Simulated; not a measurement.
# Al_Si (−1) in a 126-atom cell of Si3N4 (P6_3/m), part 2 of 2

Aim: the structure, spin and electronic states of Al_Si in Si3N4 (P6_3/m) with charge −1. The model is a cell of 126 host atoms with 1 Si taken out and 1 Al put in.

Plane-wave PAW DFT, PBEsol; relaxation and single points of a defect supercell at fixed charge in a uniform background.

So far: The starting structure; Relaxation, PBEsol.

## 2. Relaxation, PBEsol (continued)

Level of this step: plane-wave PAW DFT, PBEsol; relaxation of all atoms of a defect supercell at fixed charge in a uniform background; PAW set soft_1.

Step by step:

```tsv
step	energy less that of the first step (eV)	largest force component (eV/Å)
1	0.0000	4.9908
2	-3.7137	2.8731
3	-5.8773	0.2094
4	-5.8862	0.0502
5	-5.8867	0.0129
```

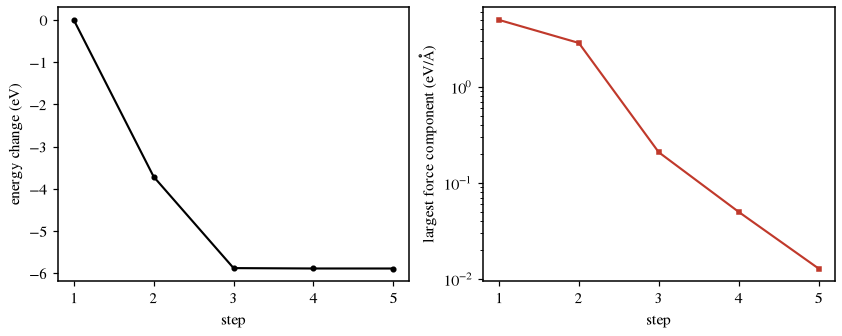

Energy and largest force along the relaxation.

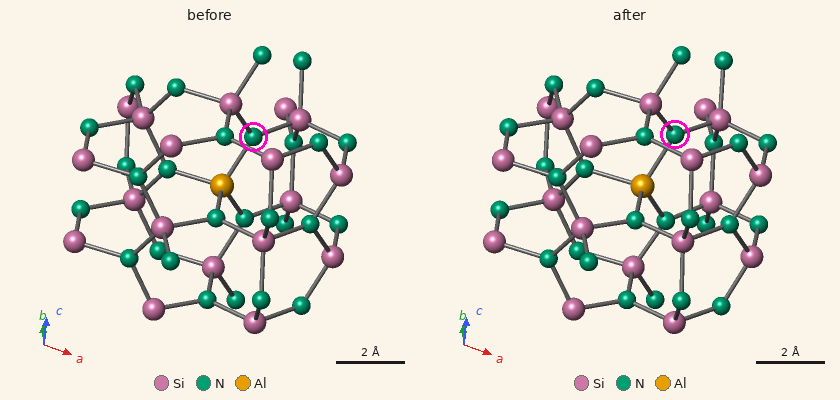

Before and after: the atoms that start within 5 Å of the centre. N113, which moves most, is ringed if it is among them.

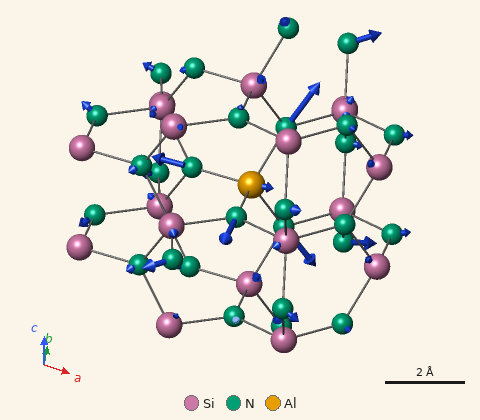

Displacements in the relaxation from the typed sites near the centre, exaggerated, the mean shift taken out; the longest in the cell stands for 0.10 Å.

The atoms that moved most (Å, from the sites as typed, ahead of the random displacement, the mean shift of all atoms taken out):

```tsv
atom	dx	dy	dz	length
N113	0.012	0.056	0.083	0.101
N71	0.012	0.056	-0.083	0.101
N62	0.077	-0.060	0.000	0.098
N67	-0.057	-0.046	0.000	0.073
N76	0.008	-0.055	0.000	0.055
N119	0.007	0.053	0.011	0.055
N35	0.007	0.053	-0.011	0.055
N116	0.024	0.011	0.008	0.028
```

The largest force component ends at 0.0129 eV/Å, within the tolerance of 0.02 eV/Å. The energy fell by 5.89 eV, counted from the randomly displaced start.

Neighbours of Al44 at the end:

```tsv
atom	distance (Å)
N62	1.829
N71	1.830
N113	1.830
N67	1.838
Si2	2.910
Si86	2.910
Si56	2.999
Si52	3.026
Si47	3.059
Si89	3.059
N83	3.070
Si49	3.085
Si91	3.085
```

## 3. Single point

Defect states can disperse in a cell of this size, so the energy is taken again at a 2×2×2 shifted mesh, on the relaxed structure. This run also reports how far each state near the gap is spread.

The sampling is now a 2×2×2 shifted mesh.

File qm1.point/input.yaml:

```yaml
crystal:
  checkpoint: "../qm1.relax.run"
  host: checkpoint
total_charge: -1
basis:
  ecutwfc: 420
  xc_grid: 2
hamiltonian:
  xc: pbesol
  pseudopotentials: { kind: paw, paw: { folder: soft_1 }, xc_functional: pbe }
kpoints:
  mp_grid: { grid: [2, 2, 2], shift: [0.5, 0.5, 0.5] }
scf:
  occupations: { method: fermi_dirac, width: 0.01 }
  max_iter: 60
output:
  forces: true
  eigenvalues: true
  charged_corrections:
    epsilon: [4.29, 4.29, 4.37]
    static_epsilon: [8.29, 8.29, 8.25]
    defect_position: [0.352834, 0.473222, 0.583333]
  eigenstates: { localisation: true }
  populations: true
  band_densities: [{ bands: [v1, v1] }, { bands: [c1, c1] }]
  write_density: true
  write_potential: true
  volumetric_format: npy
checkpoint:
  read: "../qm1.relax.run"
  write: "../qm1.point.run"
  compress: false
  write_wavefunctions: false
  write_every: 100000
```

Started as:

```sh
$ dft run input.yaml --threads 8 --pin off --max-ram 22609MiB --backend cpu --events-out ev --progress --plain --runs-dir out
```

Numbers of over 12 decimals in the logs are rounded to 6 here.

Output:

```text
[...]
crystal.checkpoint: the structure is that of <dir>, a `relax` run, at its step 5: its result, under pbesol at a charge of -1 e; 126 atoms read, 0 with a starting moment; crystal.structure_sha256 for this input is
[...]
Crystal: 126 atoms, lattice volume = 1318.628 Å³
Basis set: ecut = 420 eV, 25805 PW (Γ), exchange–correlation on 180×180×120 points (8 copies of the dense FFT grid, shifted against one another)
Bands: 414, of which v1, the nominal top of the filled ones, is band 288 counted from 1 (287 counted from 0)
Symmetry: 1 space group operations
[...]
k-points: 4 of 8 (time reversal used)
[...]
iter 1 solved again at ethr=3.51e-8 eV; its pass at ethr=3.10e-3 eV (dr2=2.02e-4 eV) is discarded
[...]
SCF iter   4: F=-60857.872868 eV  HF=-60857.872868 eV  |F-HF|=2.08e-8  |Δ(HF+E_count)|=   5.13e-8  Δρ=1.02e-6  dr2=2.25e-8  ethr=1.74e-11  ⟨swp⟩=14.5  Hψ=11066  notcnv=0
SCF 1 converged in 4 iterations: F = -60857.872868 eV  dr2 = 2.25e-8
[...]
SCF converged after 4 iterations
Free energy (F): -60857.872868 eV
[...]
Internal energy: -60857.872868 eV  (E = F + TS)
E sigma→0 (E₀):  -60857.872868 eV
Fermi energy:    10.332878 eV
[...]
--- Forces (eV/Å), atoms counted from 1 ---
  atom   1  Si    -0.00405037    -0.00241018     0.00119611
  atom   2  Si     0.00137747     0.00083487     0.00140481
  [... 41 atoms left out ...]
  atom  44  Al    -0.00000634     0.00054291     0.00199997
  [... 7 atoms left out ...]
  atom  52  Si    -0.00486299    -0.00650394     0.00084663
  [... 3 atoms left out ...]
  atom  56  Si    -0.00446059    -0.00175951    -0.00110252
  [... 5 atoms left out ...]
  atom  62  N      0.00019059     0.00366062    -0.00161711
  [... 4 atoms left out ...]
  atom  67  N     -0.00128311     0.00200806    -0.00084938
  [... 3 atoms left out ...]
  atom  71  N      0.00096331    -0.00394152     0.00140821
  [... 14 atoms left out ...]
  atom  86  Si     0.00106145     0.00195236    -0.00164259
  [... 4 atoms left out ...]
  atom  91  Si    -0.00103742    -0.00705220    -0.00260375
  [... 21 atoms left out ...]
  atom 113  N      0.00082600    -0.00348584    -0.00304487
  [... 13 atoms left out ...]
  max |Σ_I F_I| component: 4.88e-6 eV/Å
[...]
F Makov-Payne    = n/a  (the rows are of the electrons' constant alone; dft place-levels tells what screens the charge)
[...]
--- Band table (eV) ---
[...]
[... further k-points left out ...]
--- Löwdin populations: 126 sites ---
  site symbol       q [e]
     0     Si      2.6491
     1     Si      2.6502
  [... 41 atoms left out ...]
    43     Al      1.8932
  [... 7 atoms left out ...]
    51     Si      2.6489
  [... 3 atoms left out ...]
    55     Si      2.6488
  [... 5 atoms left out ...]
    61      N      5.9793
  [... 4 atoms left out ...]
    66      N      5.9617
  [... 3 atoms left out ...]
    70      N      5.9732
  [... 14 atoms left out ...]
    85     Si      2.6502
  [... 4 atoms left out ...]
    90     Si      2.6479
  [... 21 atoms left out ...]
   112      N      5.9731
  [... 13 atoms left out ...]
  spilling = 0.014078 (of n_electrons = 576.000000)
--- Band densities, each state counted as filled ---
  window                                       electrons  max residual (eV)  cut levels
  bands: [v1, v1]                               2.000000             1.9e-9           0
  bands: [c1, c1]                               2.000000             1.2e-4           0
```

It took 2 min on 8 threads of Arm Neoverse V2, shared host; peak memory 9.1 GiB.

The column dr2 measures how far the density is from self-consistency, as an energy; F and HF (Harris–Foulkes) agree once it is small.

Under PBEsol at a 2×2×2 shifted mesh the largest force component on this structure is 0.01 eV/Å.

States next to the filling edge at the first k-point, on the run's own zero (eigenstates.tsv). The participation number counts the atoms that a state is spread over, of 126; bands count from 0.

```tsv
spin	band	energy (eV)	occupation	participation	largest share on	share
both	282	7.601	2.00	34.1	N66	0.08
both	283	7.665	2.00	59.9	N71	0.04
both	284	7.721	2.00	35.5	N64	0.09
both	285	7.796	2.00	42.9	N66	0.07
both	286	7.895	2.00	40.4	N67	0.08
both	287	8.007	2.00	8.3	N62	0.28
both	288	12.618	0.00	93.5	Si3	0.02
both	289	12.690	0.00	106.9	Si53	0.02
both	290	12.693	0.00	93.6	Si100	0.03
both	291	12.899	0.00	80.6	Si51	0.03
both	292	12.945	0.00	97.1	Si8	0.02
```

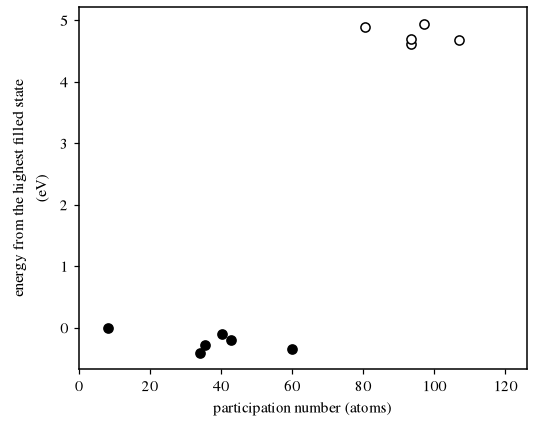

States next to the filling edge at the first k-point: energy against spread. Filled marks are occupied, open marks empty.

Under PBEsol at the first k-point of a 2×2×2 shifted mesh, the highest filled state is spread over 8 of 126 atoms, and the lowest empty one, 4.61 eV above it, is spread over 94 of 126 atoms.

Löwdin populations of the atoms near the centre, and their excess over far atoms of the same element, which can also hold differences between inequivalent host sites (the log counts sites from 0):

```tsv
atom	distance from the centre (Å)	electrons	excess
Al44	0.02	1.893	-
N67	1.82	5.962	0.053
N62	1.83	5.979	0.071
N113	1.84	5.973	0.065
N71	1.84	5.973	0.065
Si86	2.91	2.650	0.001
Si2	2.91	2.650	0.001
Si56	3.01	2.649	0.000
```

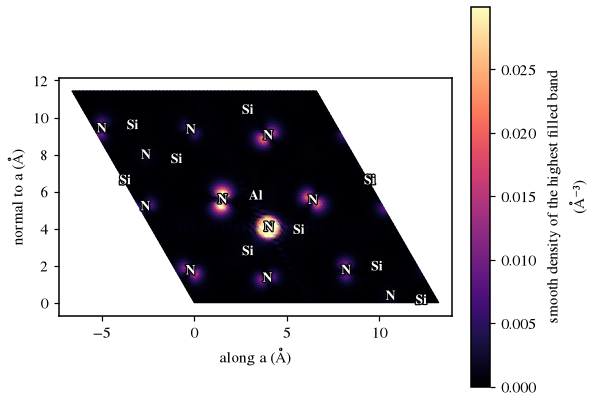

Smooth density of the highest filled band in the ab plane at fractional z = 0.583, through the centre, with atoms of Si and Al and N within 0.45 Å of it.

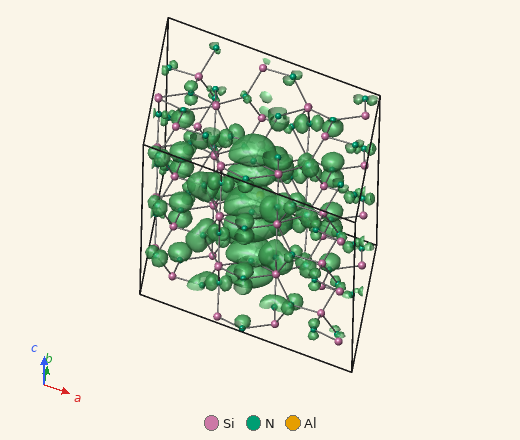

Surface of smooth density of the highest filled band = 0.0047 Å⁻³, which holds about 70 % of the integral of its size.

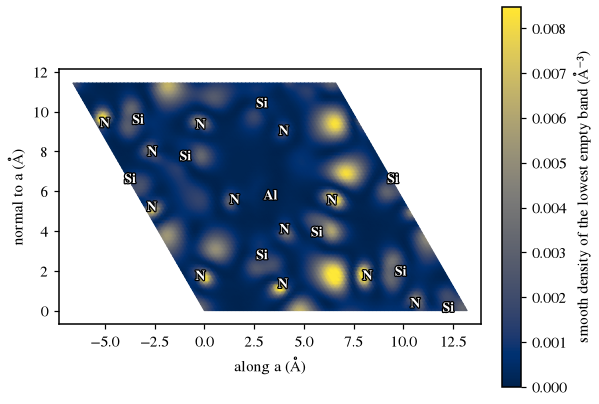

Smooth density of the lowest empty band in the ab plane at fractional z = 0.583, through the centre, with atoms of Si and Al and N within 0.45 Å of it.

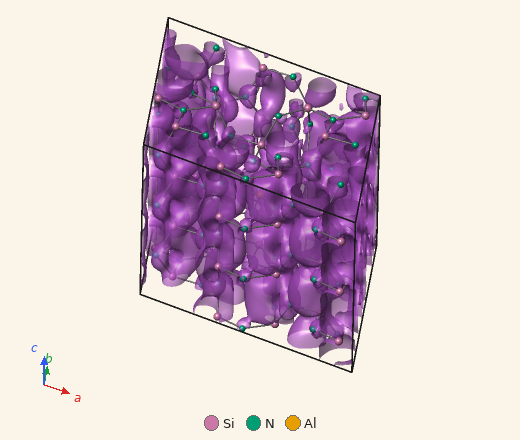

Surface of smooth density of the lowest empty band = 0.0017 Å⁻³, which holds about 70 % of the integral of its size.

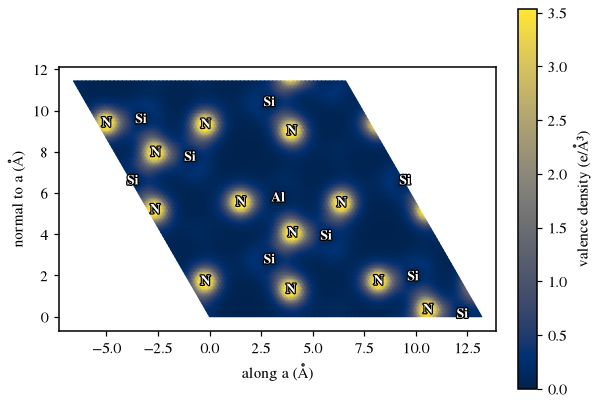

Valence density in the ab plane at fractional z = 0.583, through the centre, with atoms of Si and Al and N within 0.45 Å of it. It is the smooth field of the valence electrons, not physical close to the nuclei.

From the caveats of place-levels on the PBEsol run of this state at a 2×2×2 shifted mesh, each cut to its opening words:

- charge −1: it parts from the run at its places by a charge that spreads by about 3.2 Å along one vector (1.5 Å or more is wide), by its potential at epsilon [4.29, 4.29, [...]

## 4. What came out

```yaml
charge: −1
total_moment: none, the run has no spin polarisation
energy_gained_in_the_first_finished_relaxation_of_this_state_as_set_up: 5.89 eV, from the randomly displaced start
largest_displacement_from_the_ideal_sites: 0.10 Å
neighbours_of_al44: N 1.83, N 1.83, N 1.83, N 1.84, Si 2.91, Si 2.91 Å
move_of_al44_off_its_site: 0.02 Å
highest_filled_state_at_the_first_k_point: spread over 8 of 126 atoms
lowest_empty_state_at_the_first_k_point: 4.61 eV above it, spread over 94 of 126 atoms
```

**Reading.** At charge −1 the cell relaxes by 5.89 eV from its start (a figure that depends in part on that start) in its first finished relaxation; after the last one (PBEsol) atoms stand up to 0.10 Å from the ideal sites; at the first k-point the highest filled state is spread over 8 of 126 atoms and the lowest empty one lies 4.61 eV above it. place-levels (PBEsol) holds charge −1 at 0 μB, and puts (0/−1) at 0.10 eV above the valence top, with a gap of 4.19 eV. The energy fell by 5.887 eV from the randomly displaced start; against the sites as typed, N113 ends farthest off, by 0.10 Å, once the mean shift is taken out. Against a neutral run at the same places, place-levels reads the difference in charge as wide (3.17 Å where it is widest against the cell, wide from 1.51 Å); the carrier so read can be that of either run. Limits: the images are only 8.7 Å apart; PBEsol makes the gap too small and tends to spread out bound carriers.

[Logs are printed without paths, hosts, clocks, repeated set-up lines and the standing remarks that a program may print on its own settings, such as how far it seeks lower states.]

[Hosts, paths, dates, database ids (printed as entryN), source tags and the programs' standing remarks are cut or masked in the printed files.]

[A defect's name tells the site on which it was built; relaxed atoms can leave that site.]

[For some hosts the program warned that the k-mesh of the response run may be too coarse for force constants and the static dielectric constant; such warnings are not shown here.]
